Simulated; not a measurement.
## Molecular dynamics of C4H7F3 (part 1 of 3)

The run: molecular dynamics of C4H7F3, SMILES CC(C)(F)C(F)F. Method and program: RKS PBE-d3bjatm/6-31G*.

The geometry comes from this level: PBE0-D4/def2-TZVP. Figures and captions count atoms from 1; the log counts them from 0 in places.

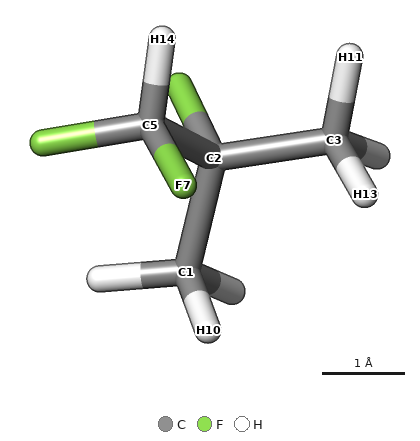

**Figure 1.** The input geometry (stick view, seen at a tilt; atoms are numbered from 1 in the order of the input). Bond lengths as drawn: C–C 1.51 to 1.53 Å, C–F 1.35 to 1.40 Å and C–H 1.09 Å.

## Summary

```tsv
quantity	value
outcome	finished
mean temperature over the second half	723 K
trajectory	50 steps, 25 fs
ensemble	nvt_nose_hoover
temperature in the input	1500 K
time step	0.5 fs
potential energy (last step)	−12398.5475 eV
mean-field energy (last step)	−12398.2760 eV
dispersion energy (last step)	−0.2715 eV
SCF solution under orbital rotations (last step)	stable
largest force (length of the vector) (last step)	2.659 eV/Å
dipole moment (last step)	1.91 D
hardware	4 threads of Arm Neoverse V1, 23 GiB of memory available, shared host
wall time	86 s (CPU time 5.5 min)
peak memory	0.52 GiB
```

## Remarks

So short a trajectory is not equilibrated. The temperature stays far from the 1500 K of the thermostat over the second half: the run isn't equilibrated.

## Input
```yaml
crystal:
  periodic: [false, false, false]
  atoms:
    - {symbol: C, position_ang: [-0.249667, 0.595128, 1.307579]}
    - {symbol: C, position_ang: [-0.294794, -0.217276, 0.036104]}
    - {symbol: C, position_ang: [0.851759, -1.192890, -0.094238]}
    - {symbol: F, position_ang: [-1.481854, -0.950330, 0.023476]}
    - {symbol: C, position_ang: [-0.379377, 0.668173, -1.203833]}
    - {symbol: F, position_ang: [-1.382477, 1.565874, -1.089907]}
    - {symbol: F, position_ang: [0.776268, 1.365727, -1.348685]}
    - {symbol: H, position_ang: [-0.213791, -0.076193, 2.166540]}
    - {symbol: H, position_ang: [-1.133673, 1.227060, 1.387347]}
    - {symbol: H, position_ang: [0.638282, 1.228955, 1.320536]}
    - {symbol: H, position_ang: [0.766316, -1.769385, -1.017756]}
    - {symbol: H, position_ang: [0.832853, -1.885625, 0.748084]}
    - {symbol: H, position_ang: [1.806545, -0.666412, -0.095948]}
    - {symbol: H, position_ang: [-0.549392, 0.078095, -2.110397]}
basis:
  gaussian: {orbitals: "6-31G*"}
hamiltonian: {xc: {name: PBE}, dispersion: d3bjatm}
md: {timestep: 0.5 fs, n_steps: 50, ensemble: nvt_nose_hoover, temperature: 1500, initial_velocities: maxwell_boltzmann, seed: 211}
```

Launch command:
```bash
dft run in.yaml --threads 4 --pin off --events-out ev --progress --plain --max-ram 11315MiB
```

## Output
```
Functional definition: PBE
  name "PBE"
  cite "Perdew, Burke & Ernzerhof, Phys. Rev. Lett. 77, 3865 (1996) doi:10.1103/PhysRevLett.77.3865"
  parent pbe
  parameter kappa = 0.804
  parameter beta = 0.06672455060314922
  exchange = pbe_x(kappa = kappa, mu = beta*pi^2/3)
  correlation = pbe_c(beta = beta)
1356 factors; their error is unknown
mean field evaluation 1: about -12391.2706 eV, gradient 6.1e1 eV
mean field evaluation 2: about -12385.0559 eV, gradient 7.7e1 eV
mean field evaluation 4: about -12399.3022 eV, gradient 4.2e0 eV
mean field evaluation 8: about -12399.3279 eV, gradient 8.2e-2 eV
mean field evaluation 16: about -12399.2212 eV, gradient 4.4e-4 eV
mean field -12399.22124705 eV, -455.6629763350 hartree, gradient 5.8e-5 eV, S^2 0.000000; 0 other end points of the search recorded, 0 dependent functions left out
the calculation of the forces begins
reference -12399.22126672 eV, -455.6629770579 hartree; 29, 29 occupied and 90, 90 virtual orbitals, 1356 factors
md step     0: t =     0.00 fs  T =  1500.0 K  F+E_penalty+E_count = -12399.50060934 eV  E_kin = 2.326680 eV  conserved = -12397.17392936 eV  (29 SCF iters)
these checks for a lower state are left out or cut short: starts, cluster_reference, orbital_swaps, neighbouring_geometries, increment
1356 factors; their error is unknown
mean field -12399.19428177 eV, -455.6619853794 hartree, gradient 1.1e-5 eV, S^2 0.000000; 0 other end points of the search recorded, 0 dependent functions left out
the calculation of the forces begins
reference -12399.19430149 eV, -455.6619861041 hartree; 29, 29 occupied and 90, 90 virtual orbitals, 1356 factors
md step     1: t =     0.50 fs  T =  1482.9 K  F+E_penalty+E_count = -12399.47368960 eV  E_kin = 2.300217 eV  conserved = -12397.17347300 eV  (31 SCF iters, 3 dispersion substeps)
[... from here on the SCF iterations and repeated set-up lines of each step are left out, up to the last step ...]
md step     2: t =     1.00 fs  T =  1430.6 K  F+E_penalty+E_count = -12399.39166692 eV  E_kin = 2.219032 eV  conserved = -12397.17263702 eV  (30 SCF iters, 3 dispersion substeps)
md step     3: t =     1.50 fs  T =  1351.0 K  F+E_penalty+E_count = -12399.26723189 eV  E_kin = 2.095564 eV  conserved = -12397.17167644 eV  (30 SCF iters, 3 dispersion substeps)
md step     4: t =     2.00 fs  T =  1253.6 K  F+E_penalty+E_count = -12399.11527455 eV  E_kin = 1.944474 eV  conserved = -12397.17082597 eV  (30 SCF iters, 3 dispersion substeps)
md step     5: t =     2.50 fs  T =  1147.0 K  F+E_penalty+E_count = -12398.94928280 eV  E_kin = 1.779142 eV  conserved = -12397.17019685 eV  (31 SCF iters, 3 dispersion substeps)
md step     6: t =     3.00 fs  T =  1037.9 K  F+E_penalty+E_count = -12398.77951254 eV  E_kin = 1.609857 eV  conserved = -12397.16975875 eV  (30 SCF iters, 3 dispersion substeps)
md step     7: t =     3.50 fs  T =   931.0 K  F+E_penalty+E_count = -12398.61327147 eV  E_kin = 1.444036 eV  conserved = -12397.16940542 eV  (31 SCF iters, 3 dispersion substeps)
md step     8: t =     4.00 fs  T =   830.1 K  F+E_penalty+E_count = -12398.45639448 eV  E_kin = 1.287599 eV  conserved = -12397.16905049 eV  (31 SCF iters, 3 dispersion substeps)
md step     9: t =     4.50 fs  T =   739.0 K  F+E_penalty+E_count = -12398.31452396 eV  E_kin = 1.146200 eV  conserved = -12397.16868164 eV  (30 SCF iters, 3 dispersion substeps)
md step    10: t =     5.00 fs  T =   661.1 K  F+E_penalty+E_count = -12398.19336143 eV  E_kin = 1.025489 eV  conserved = -12397.16834977 eV  (31 SCF iters, 3 dispersion substeps)
md step    11: t =     5.50 fs  T =   599.9 K  F+E_penalty+E_count = -12398.09798922 eV  E_kin = 0.930480 eV  conserved = -12397.16812105 eV  (31 SCF iters, 3 dispersion substeps)
md step    12: t =     6.00 fs  T =   557.5 K  F+E_penalty+E_count = -12398.03194078 eV  E_kin = 0.864674 eV  conserved = -12397.16802998 eV  (31 SCF iters, 3 dispersion substeps)
md step    13: t =     6.50 fs  T =   534.8 K  F+E_penalty+E_count = -12397.99670025 eV  E_kin = 0.829570 eV  conserved = -12397.16806171 eV  (31 SCF iters, 3 dispersion substeps)
md step    14: t =     7.00 fs  T =   531.8 K  F+E_penalty+E_count = -12397.99190423 eV  E_kin = 0.824859 eV  conserved = -12397.16816849 eV  (30 SCF iters, 3 dispersion substeps)
md step    15: t =     7.50 fs  T =   547.4 K  F+E_penalty+E_count = -12398.01600228 eV  E_kin = 0.849035 eV  conserved = -12397.16831197 eV  (32 SCF iters, 3 dispersion substeps)
md step    16: t =     8.00 fs  T =   580.1 K  F+E_penalty+E_count = -12398.06675221 eV  E_kin = 0.899850 eV  conserved = -12397.16850589 eV  (32 SCF iters, 3 dispersion substeps)
md step    17: t =     8.50 fs  T =   628.0 K  F+E_penalty+E_count = -12398.14095098 eV  E_kin = 0.974040 eV  conserved = -12397.16882076 eV  (32 SCF iters, 3 dispersion substeps)
md step    18: t =     9.00 fs  T =   687.5 K  F+E_penalty+E_count = -12398.23338007 eV  E_kin = 1.066325 eV  conserved = -12397.16932759 eV  (51 SCF iters, 3 dispersion substeps)
md step    19: t =     9.50 fs  T =   753.3 K  F+E_penalty+E_count = -12398.33578989 eV  E_kin = 1.168469 eV  conserved = -12397.17002165 eV  (31 SCF iters, 3 dispersion substeps)
md step    20: t =    10.00 fs  T =   818.4 K  F+E_penalty+E_count = -12398.43704783 eV  E_kin = 1.269455 eV  conserved = -12397.17079096 eV  (31 SCF iters, 3 dispersion substeps)
md step    21: t =    10.50 fs  T =   875.0 K  F+E_penalty+E_count = -12398.52488518 eV  E_kin = 1.357182 eV  conserved = -12397.17146761 eV  (31 SCF iters, 3 dispersion substeps)
md step    22: t =    11.00 fs  T =   916.1 K  F+E_penalty+E_count = -12398.58850828 eV  E_kin = 1.420991 eV  conserved = -12397.17190967 eV  (31 SCF iters, 3 dispersion substeps)
md step    23: t =    11.50 fs  T =   937.3 K  F+E_penalty+E_count = -12398.62082091 eV  E_kin = 1.453830 eV  conserved = -12397.17206224 eV  (31 SCF iters, 3 dispersion substeps)
md step    24: t =    12.00 fs  T =   936.9 K  F+E_penalty+E_count = -12398.61936518 eV  E_kin = 1.453193 eV  conserved = -12397.17195699 eV  (31 SCF iters, 3 dispersion substeps)
md step    25: t =    12.50 fs  T =   915.9 K  F+E_penalty+E_count = -12398.58587659 eV  E_kin = 1.420711 eV  conserved = -12397.17168324 eV  (31 SCF iters, 3 dispersion substeps)
md step    26: t =    13.00 fs  T =   877.3 K  F+E_penalty+E_count = -12398.52489959 eV  E_kin = 1.360817 eV  conserved = -12397.17133716 eV  (32 SCF iters, 3 dispersion substeps)
md step    27: t =    13.50 fs  T =   824.7 K  F+E_penalty+E_count = -12398.44225940 eV  E_kin = 1.279271 eV  conserved = -12397.17097037 eV  (32 SCF iters, 3 dispersion substeps)
md step    28: t =    14.00 fs  T =   762.2 K  F+E_penalty+E_count = -12398.34419046 eV  E_kin = 1.182308 eV  conserved = -12397.17057133 eV  (32 SCF iters, 3 dispersion substeps)
md step    29: t =    14.50 fs  T =   694.1 K  F+E_penalty+E_count = -12398.23738887 eV  E_kin = 1.076649 eV  conserved = -12397.17010448 eV  (32 SCF iters, 3 dispersion substeps)
md step    30: t =    15.00 fs  T =   625.3 K  F+E_penalty+E_count = -12398.12944541 eV  E_kin = 0.969881 eV  conserved = -12397.16957005 eV  (32 SCF iters, 3 dispersion substeps)
md step    31: t =    15.50 fs  T =   561.1 K  F+E_penalty+E_count = -12398.02881783 eV  E_kin = 0.870400 eV  conserved = -12397.16902661 eV  (32 SCF iters, 3 dispersion substeps)
md step    32: t =    16.00 fs  T =   507.1 K  F+E_penalty+E_count = -12397.94397579 eV  E_kin = 0.786586 eV  conserved = -12397.16856738 eV  (32 SCF iters, 3 dispersion substeps)
md step    33: t =    16.50 fs  T =   467.7 K  F+E_penalty+E_count = -12397.88203280 eV  E_kin = 0.725480 eV  conserved = -12397.16827589 eV  (33 SCF iters, 3 dispersion substeps)
md step    34: t =    17.00 fs  T =   445.9 K  F+E_penalty+E_count = -12397.84751458 eV  E_kin = 0.691584 eV  conserved = -12397.16818896 eV  (33 SCF iters, 3 dispersion substeps)
md step    35: t =    17.50 fs  T =   442.5 K  F+E_penalty+E_count = -12397.84181057 eV  E_kin = 0.686330 eV  conserved = -12397.16828501 eV  (33 SCF iters, 3 dispersion substeps)
md step    36: t =    18.00 fs  T =   456.7 K  F+E_penalty+E_count = -12397.86350073 eV  E_kin = 0.708383 eV  conserved = -12397.16849945 eV  (33 SCF iters, 3 dispersion substeps)
md step    37: t =    18.50 fs  T =   486.5 K  F+E_penalty+E_count = -12397.90934278 eV  E_kin = 0.754600 eV  conserved = -12397.16875553 eV  (33 SCF iters, 3 dispersion substeps)
md step    38: t =    19.00 fs  T =   529.4 K  F+E_penalty+E_count = -12397.97540879 eV  E_kin = 0.821122 eV  conserved = -12397.16900770 eV  (33 SCF iters, 3 dispersion substeps)
md step    39: t =    19.50 fs  T =   582.8 K  F+E_penalty+E_count = -12398.05775949 eV  E_kin = 0.904022 eV  conserved = -12397.16926115 eV  (33 SCF iters, 3 dispersion substeps)
md step    40: t =    20.00 fs  T =   644.2 K  F+E_penalty+E_count = -12398.15236206 eV  E_kin = 0.999248 eV  conserved = -12397.16955436 eV  (32 SCF iters, 3 dispersion substeps)
md step    41: t =    20.50 fs  T =   710.5 K  F+E_penalty+E_count = -12398.25452270 eV  E_kin = 1.102091 eV  conserved = -12397.16991336 eV  (32 SCF iters, 3 dispersion substeps)
md step    42: t =    21.00 fs  T =   778.0 K  F+E_penalty+E_count = -12398.35849227 eV  E_kin = 1.206827 eV  conserved = -12397.17032405 eV  (32 SCF iters, 3 dispersion substeps)
md step    43: t =    21.50 fs  T =   842.5 K  F+E_penalty+E_count = -12398.45766231 eV  E_kin = 1.306886 eV  conserved = -12397.17074698 eV  (32 SCF iters, 3 dispersion substeps)
md step    44: t =    22.00 fs  T =   899.6 K  F+E_penalty+E_count = -12398.54516734 eV  E_kin = 1.395431 eV  conserved = -12397.17114906 eV  (32 SCF iters, 3 dispersion substeps)
md step    45: t =    22.50 fs  T =   945.1 K  F+E_penalty+E_count = -12398.61446430 eV  E_kin = 1.465926 eV  conserved = -12397.17150814 eV  (32 SCF iters, 3 dispersion substeps)
md step    46: t =    23.00 fs  T =   975.2 K  F+E_penalty+E_count = -12398.65979555 eV  E_kin = 1.512624 eV  conserved = -12397.17179066 eV  (31 SCF iters, 3 dispersion substeps)
md step    47: t =    23.50 fs  T =   987.1 K  F+E_penalty+E_count = -12398.67675501 eV  E_kin = 1.531138 eV  conserved = -12397.17195018 eV  (30 SCF iters, 3 dispersion substeps)
md step    48: t =    24.00 fs  T =   979.4 K  F+E_penalty+E_count = -12398.66298801 eV  E_kin = 1.519121 eV  conserved = -12397.17194601 eV  (31 SCF iters, 3 dispersion substeps)
md step    49: t =    24.50 fs  T =   952.1 K  F+E_penalty+E_count = -12398.61879960 eV  E_kin = 1.476869 eV  conserved = -12397.17175210 eV  (31 SCF iters, 3 dispersion substeps)
these checks for a lower state are left out or cut short: starts, cluster_reference, orbital_swaps, neighbouring_geometries, increment
1356 factors; their error is unknown
mean field -12398.27597878 eV, -455.6282383668 hartree, gradient 1.3e-5 eV, S^2 0.000000; 0 other end points of the search recorded, 0 dependent functions left out
the calculation of the forces begins
reference -12398.27599857 eV, -455.6282390940 hartree; 29, 29 occupied and 90, 90 virtual orbitals, 1356 factors
1356 factors; their error is unknown
mean field evaluation 416: about -12398.2760 eV, gradient 1.1e-2 eV
mean field -12398.27597878 eV, -455.6282383668 hartree, gradient 1.4e-5 eV, S^2 0.000000; 1 other end points of the search recorded, 0 dependent functions left out
the calculation of the forces begins
reference -12398.27599857 eV, -455.6282390940 hartree; 29, 29 occupied and 90, 90 virtual orbitals, 1356 factors
md step    50: t =    25.00 fs  T =   907.5 K  F+E_penalty+E_count = -12398.54750109 eV  E_kin = 1.407663 eV  conserved = -12397.17136583 eV  (49 SCF iters, 3 dispersion substeps)
```

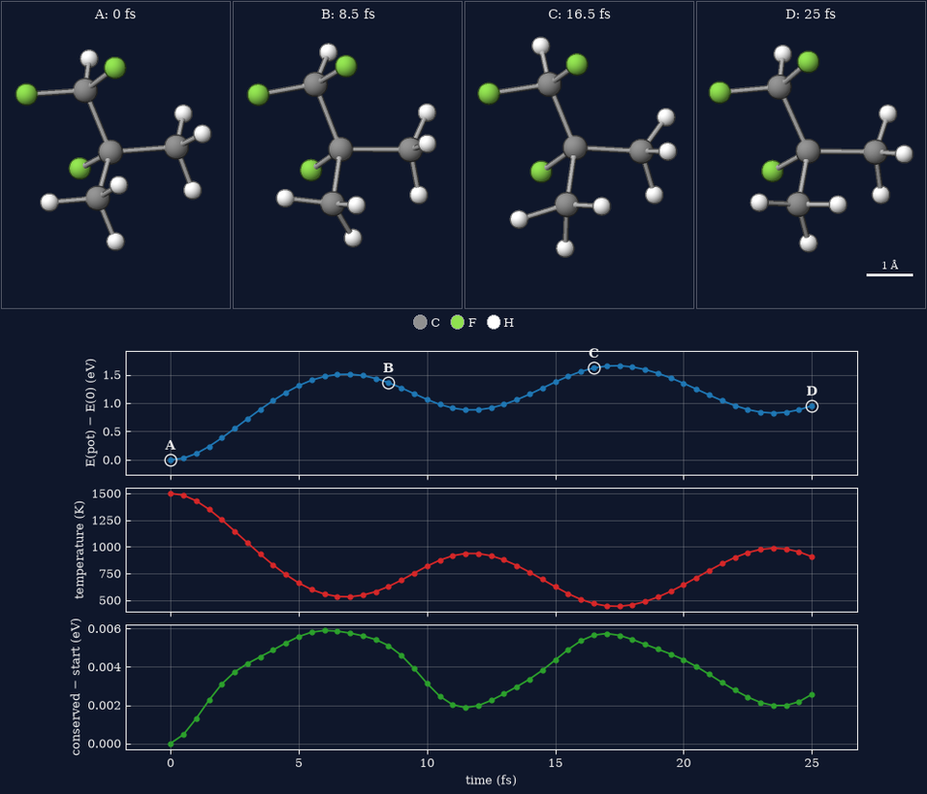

**Figure 2.** Frames of the molecular dynamics (ball-and-stick, seen at a tilt) above the curves, on which the letters mark them. The trajectory kept here has 51 frames over 25 fs. The temperature starts at 1500 K, ranges from 442 to 1500 K and averages 723 K over the second half. The potential energy ends 0.953 eV above its first value. The conserved quantity stays within 0.0059 eV. After an unweighted best fit of the last frame on the first, the root-mean-square displacement is 0.31 Å, and H10 has moved furthest (0.58 Å).

```
Total energy: -12398.54752088 eV, -455.6382173549 hartree
Atom 0 at    -0.247546     0.403166     1.397296 Å, force     1.854795     1.532326     0.340471 eV/Å
Atom 1 at    -0.255087    -0.233150     0.021189 Å, force    -1.231234     1.402493     0.227925 eV/Å
Atom 2 at     0.930024    -1.191870     0.049098 Å, force    -0.010067     0.189748     0.629029 eV/Å
Atom 3 at    -1.543516    -0.922329     0.084595 Å, force     1.187693    -0.011664    -1.188108 eV/Å
Atom 4 at    -0.365054     0.748122    -1.270865 Å, force    -0.746526    -2.544753     0.187185 eV/Å
Atom 5 at    -1.425193     1.587193    -1.156452 Å, force    -0.058135     0.409551     0.470976 eV/Å
Atom 6 at     0.766112     1.434397    -1.487030 Å, force     0.970046     0.755699     0.421476 eV/Å
Atom 7 at    -0.503449    -0.457342     2.057306 Å, force    -0.725734     1.039161     0.199174 eV/Å
Atom 8 at    -0.668520     1.459870     1.512788 Å, force    -0.476739    -1.622505     0.056575 eV/Å
Atom 9 at     0.831833     0.560147     1.642440 Å, force    -0.300344     0.258102     0.076941 eV/Å
Atom 10 at     1.066213    -1.643744    -0.912141 Å, force     0.328179    -0.806673    -0.853226 eV/Å
Atom 11 at     0.609487    -1.940853     0.813863 Å, force     0.542734    -0.010192    -0.471848 eV/Å
Atom 12 at     1.909408    -0.701538     0.394144 Å, force    -1.299102    -0.464551    -0.571581 eV/Å
Atom 13 at    -0.540818     0.147837    -2.200780 Å, force    -0.035566    -0.126741     0.475012 eV/Å
Dipole moment:     0.353688    -0.162475     0.078010 e Å
```

## Trajectory as extended XYZ (Å, eV, eV/Å), 33 of the 51 frames kept, from step=0 to step=50
```
14
Properties=species:S:1:pos:R:3:forces:R:3 step=0 time_fs=0.0 energy=-12399.50061 temperature=1500.0
C    -0.2497    0.5951    1.3076    0.0458   0.0082   0.0348
C    -0.2948   -0.2173    0.0361    0.1651   0.1182  -0.0943
C     0.8518   -1.1929   -0.0942    0.0520   0.0190   0.0370
F    -1.4819   -0.9503    0.0235   -0.6011  -0.3717   0.0168
C    -0.3794    0.6682   -1.2038   -0.0296  -0.3412  -0.0231
F    -1.3825    1.5659   -1.0899   -0.7511   0.5260   0.1366
F     0.7763    1.3657   -1.3487    0.8597   0.3879  -0.0719
H    -0.2138   -0.0762    2.1665    0.0058  -0.2019   0.3121
H    -1.1337    1.2271    1.3873   -0.2961   0.2157   0.0073
H     0.6383    1.2290    1.3205    0.2885   0.2294   0.0132
H     0.7663   -1.7694   -1.0178   -0.0209  -0.2019  -0.3084
H     0.8329   -1.8856    0.7481    0.0131  -0.2556   0.2765
H     1.8065   -0.6664   -0.0959    0.3357   0.1568  -0.0159
H    -0.5494    0.0781   -2.1104   -0.0670  -0.2890  -0.3206
```
